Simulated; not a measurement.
# Electron bands of ThPb₃, by element

ThPb₃ in the cubic space group Pm3̄m, with a = 4.855 Å. An LDA+U calculation by the program (a plane-wave cutoff of 420 eV and 8 × 8 × 8 k-points). The size of the dots shows how much of each state lies on each element, as shares of the weight projected on atoms.

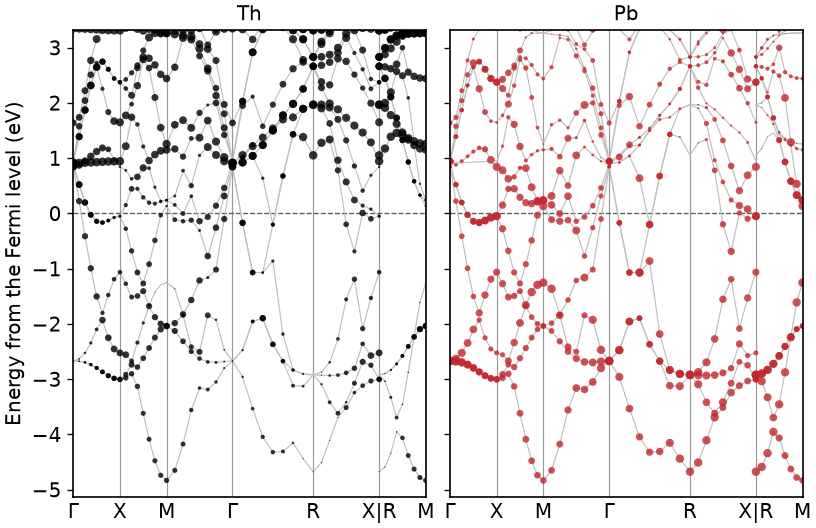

Within 0.3 eV of the Fermi level the states on these lines have 69 % of their weight on Pb and 31 % on Th. Spin–orbit coupling is left out; with Th and Pb in the crystal it would split and shift some of these bands, gaps included.

Measured cost: 6.2 s on 4 threads of Intel Xeon Platinum 8559C (Emerald Rapids), shared host (SCF, states at listed k-points, bands and DOS, LDA+U, ThPb3, 4 atoms, k-mesh 8×8×8, cutoff 420 eV, dense mesh 10×10×10).
